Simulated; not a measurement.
Geometry relaxation, with input and output: AlHO

AlHO, computed with RKS PBE0-D4/def2-TZVP.

Figures and captions count atoms from 1; the log counts them from 0 in places.

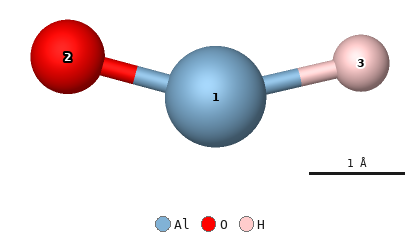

Figure 1. The input geometry (ball-and-stick view, seen at a tilt; atoms are numbered from 1 in the order of the input). Sticks mark near contacts. Bond lengths as drawn: Al–H 1.59 Å and Al–O 1.61 Å.

Results in brief:

| quantity | value |
| --- | --- |
| outcome | converged |
| total energy | −8655.1012 eV |
| mean-field energy | −8655.0755 eV |
| dispersion energy | −0.0256 eV |
| SCF solution under orbital rotations | stable |
| largest force (length of the vector) at the end | under 0.001 eV/Å |
| dipole moment | 4.72 D |
| hardware | 8 threads of Oxide Virtual Turin-like, 27 GiB of memory available, shared host |
| wall time | 3.7 s (CPU time 12 s) |
| peak memory | 0.58 GiB |

The input:
```yaml
crystal:
  periodic: [false, false, false]
  atoms:
    - {symbol: Al, position_ang: [1.306020, 0.040848, 1.476830]}
    - {symbol: O, position_ang: [0.618802, 0.059540, 2.935531]}
    - {symbol: H, position_ang: [2.591730, 0.035781, 0.546009]}
basis:
  gaussian: {orbitals: def2-TZVP}
hamiltonian: {xc: pbe0, dispersion: d4}
relax: {f_tol: 0.005, max_steps: 200}
```

Run as:
```bash
dft run in.yaml --threads 8 --pin off --events-out ev --progress --plain --max-ram 19148MiB
```

Log:
```
Functional definition: PBE0
  name "PBE0"
  cite "Adamo & Barone, J. Chem. Phys. 110, 6158 (1999) doi:10.1063/1.478522"
  cite "Perdew, Burke & Ernzerhof, Phys. Rev. Lett. 77, 3865 (1996) doi:10.1103/PhysRevLett.77.3865"
  parent pbe
  parameter a = 0.25
  parameter kappa = 0.804
  parameter beta = 0.06672455060314922
  exchange = (1 - a)*pbe_x(kappa = kappa, mu = beta*pi^2/3) + a*exact_x
  correlation = pbe_c(beta = beta)
474 factors; their error is unknown
mean field evaluation 1: about -8644.1777 eV, gradient 7.4e1 eV
mean field evaluation 2: about -8474.2150 eV, gradient 1.8e2 eV
mean field evaluation 4: about -8654.7945 eV, gradient 4.4e0 eV
mean field evaluation 8: about -8654.8758 eV, gradient 2.3e-1 eV
mean field evaluation 16: about -8654.8924 eV, gradient 1.3e-5 eV
mean field -8654.89237180 eV, -318.0614281670 hartree, gradient 1.3e-5 eV, S^2 0.000000; 0 other end points of the search recorded, 0 dependent functions left out
the calculation of the forces begins
reference -8654.89239664 eV, -318.0614290798 hartree; 11, 11 occupied and 63, 63 virtual orbitals, 474 factors
relax step   1: F+E_penalty+E_count = -8654.91802368 eV  Δ(F+E_penalty+E_count) = +0.000e0 eV  max|allowed force component| = 1.038e0 eV/Å  Δτ_max = 0.0000 Å  (28 SCF iters, accepted)
these checks for a lower state are left out or cut short: starts, cluster_reference, orbital_swaps, neighbouring_geometries, increment
474 factors; their error is unknown
mean field -8655.00337094 eV, -318.0655073102 hartree, gradient 1.0e-5 eV, S^2 0.000000; 0 other end points of the search recorded, 0 dependent functions left out
the calculation of the forces begins
reference -8655.00339617 eV, -318.0655082372 hartree; 11, 11 occupied and 63, 63 virtual orbitals, 474 factors
relax step   2: F+E_penalty+E_count = -8655.02896824 eV  Δ(F+E_penalty+E_count) = -1.109e-1 eV  max|allowed force component| = 8.785e-1 eV/Å  Δτ_max = 0.1041 Å  (29 SCF iters, accepted)
these checks for a lower state are left out or cut short: starts, cluster_reference, orbital_swaps, neighbouring_geometries, increment
474 factors; their error is unknown
mean field evaluation 32: about -8655.0076 eV, gradient 1.4e-5 eV
mean field -8655.00763646 eV, -318.0656640652 hartree, gradient 1.4e-5 eV, S^2 0.000000; 0 other end points of the search recorded, 0 dependent functions left out
the calculation of the forces begins
reference -8655.00766203 eV, -318.0656650048 hartree; 11, 11 occupied and 63, 63 virtual orbitals, 474 factors
relax step   3: F+E_penalty+E_count = -8655.03344042 eV  Δ(F+E_penalty+E_count) = -4.472e-3 eV  max|allowed force component| = 1.952e0 eV/Å  Δτ_max = 0.0975 Å  (29 SCF iters, accepted)
these checks for a lower state are left out or cut short: starts, cluster_reference, orbital_swaps, neighbouring_geometries, increment
474 factors; their error is unknown
mean field -8655.07241016 eV, -318.0680444548 hartree, gradient 7.1e-6 eV, S^2 0.000000; 0 other end points of the search recorded, 0 dependent functions left out
the calculation of the forces begins
reference -8655.07243556 eV, -318.0680453880 hartree; 11, 11 occupied and 63, 63 virtual orbitals, 474 factors
relax step   4: F+E_penalty+E_count = -8655.09808245 eV  Δ(F+E_penalty+E_count) = -6.464e-2 eV  max|allowed force component| = 2.403e-1 eV/Å  Δτ_max = 0.0421 Å  (28 SCF iters, accepted)
these checks for a lower state are left out or cut short: starts, cluster_reference, orbital_swaps, neighbouring_geometries, increment
474 factors; their error is unknown
mean field -8655.07552174 eV, -318.0681588032 hartree, gradient 6.2e-6 eV, S^2 0.000000; 0 other end points of the search recorded, 0 dependent functions left out
the calculation of the forces begins
reference -8655.07554709 eV, -318.0681597347 hartree; 11, 11 occupied and 63, 63 virtual orbitals, 474 factors
relax step   5: F+E_penalty+E_count = -8655.10116592 eV  Δ(F+E_penalty+E_count) = -3.083e-3 eV  max|allowed force component| = 5.872e-3 eV/Å  Δτ_max = 0.0285 Å  (28 SCF iters, accepted)
these checks for a lower state are left out or cut short: starts, cluster_reference, orbital_swaps, neighbouring_geometries, increment
474 factors; their error is unknown
mean field -8655.07552384 eV, -318.0681588804 hartree, gradient 5.8e-5 eV, S^2 0.000000; 0 other end points of the search recorded, 0 dependent functions left out
the calculation of the forces begins
reference -8655.07554919 eV, -318.0681598119 hartree; 11, 11 occupied and 63, 63 virtual orbitals, 474 factors
relax step   6: F+E_penalty+E_count = -8655.10116846 eV  Δ(F+E_penalty+E_count) = -2.548e-6 eV  max|allowed force component| = 1.425e-4 eV/Å  Δτ_max = 0.0009 Å  (19 SCF iters, accepted)
474 factors; their error is unknown
mean field evaluation 64: about -8655.0585 eV, gradient 5.1e-1 eV
```

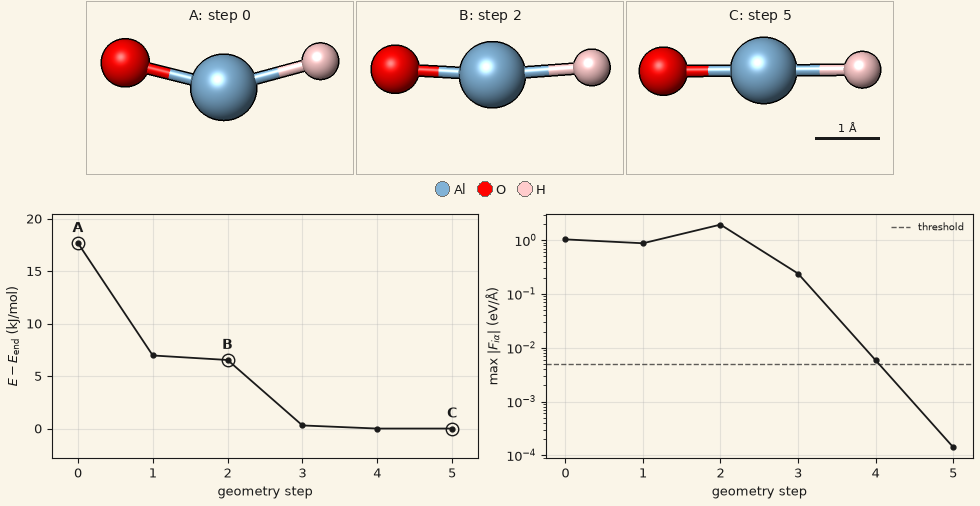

Figure 2. Frames of the relaxation (ball-and-stick view, seen at a tilt) above the curves, on which the letters mark them (the first geometry is step 0 here and step 1 in the log).

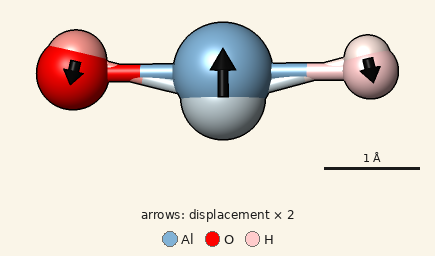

Figure 3. Start (faint) and end (solid) with the displacements as black arrows, magnified 2 times (ball-and-stick view, seen at a tilt). The two geometries are laid on each other by the best rigid fit. After 5 geometry steps the energy has fallen by 17.7 kJ/mol. The largest force component goes from 1 to 0.00014 eV/Å. The largest move after the best rigid fit is that of Al1, 0.27 Å. Largest moves by element: Al 0.27 Å, H 0.14 Å, O 0.14 Å. Among the contacts that change: Al1–H3 1.587 → 1.568 Å, Al1–O2 1.613 → 1.594 Å. Among the angles that change: O2–Al1–H3 151.1° → 180.0°. (Atoms are counted from 1 in the order of the input.)

```
mean field -8655.07552384 eV, -318.0681588804 hartree, gradient 5.8e-5 eV, S^2 0.000000; 1 other end points of the search recorded, 0 dependent functions left out
the calculation of the forces begins
reference -8655.07554919 eV, -318.0681598119 hartree; 11, 11 occupied and 63, 63 virtual orbitals, 474 factors
Total energy: -8655.10119381 eV, -318.0691022343 hartree
Atom 0 at     1.510911     0.045324     1.646233 Å, force     0.000142     0.000000    -0.000045 eV/Å
Atom 1 at     0.495062     0.057517     2.874124 Å, force    -0.000045    -0.000000    -0.000005 eV/Å
Atom 2 at     2.510579     0.033328     0.438013 Å, force    -0.000097     0.000000     0.000050 eV/Å
Dipole moment:     0.626024    -0.007514    -0.756720 e Å
```

Trajectory as extended XYZ (Å, eV, eV/Å), 6 frames, from step=1 to step=6:
```
3
Properties=species:S:1:pos:R:3:forces:R:3 step=1 energy=-8654.91802
Al    1.3060    0.0408    1.4768    0.5160   0.0214   1.0380
O     0.6188    0.0595    2.9355   -0.0791  -0.0143  -0.8241
H     2.5917    0.0358    0.5460   -0.4369  -0.0071  -0.2139
3
Properties=species:S:1:pos:R:3:forces:R:3 step=2 energy=-8655.02897
Al    1.3877    0.0426    1.5413    0.1205   0.0156   0.8785
O     0.5599    0.0589    2.9245    0.1651  -0.0116  -0.7792
H     2.5689    0.0347    0.4926   -0.2855  -0.0040  -0.0993
3
Properties=species:S:1:pos:R:3:forces:R:3 step=3 energy=-8655.03344
Al    1.4463    0.0444    1.6193    1.7318  -0.0184  -1.9524
O     0.5389    0.0578    2.8716   -1.5198   0.0192   1.8959
H     2.5313    0.0340    0.4675   -0.2120  -0.0008   0.0564
3
Properties=species:S:1:pos:R:3:forces:R:3 step=4 energy=-8655.09808
Al    1.4873    0.0448    1.6288    0.2403  -0.0005  -0.1488
O     0.5098    0.0577    2.8795   -0.2168   0.0015   0.1975
H     2.5194    0.0336    0.4501   -0.0235  -0.0010  -0.0488
3
Properties=species:S:1:pos:R:3:forces:R:3 step=5 energy=-8655.10117
Al    1.5102    0.0453    1.6458    0.0059   0.0000  -0.0025
O     0.4953    0.0575    2.8745   -0.0021   0.0000   0.0002
H     2.5110    0.0333    0.4381   -0.0038   0.0000   0.0023
3
Properties=species:S:1:pos:R:3:forces:R:3 step=6 energy=-8655.10117
Al    1.5109    0.0453    1.6462    0.0001   0.0000   0.0000
O     0.4951    0.0575    2.8741    0.0000   0.0000   0.0000
H     2.5106    0.0333    0.4380   -0.0001   0.0000   0.0001
```

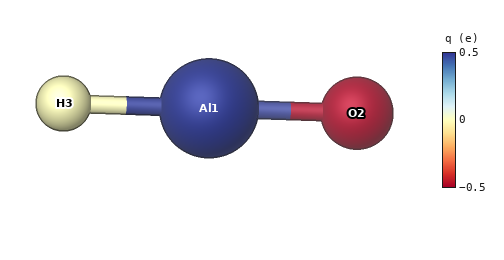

Figure 4. Mulliken charges, as the colour of each atom (ball-and-stick view, seen at a tilt; atoms are numbered from 1 in the order of the input; Mulliken charges depend strongly on the basis). By element: Al +0.48, O −0.48 and H 0.00 e.
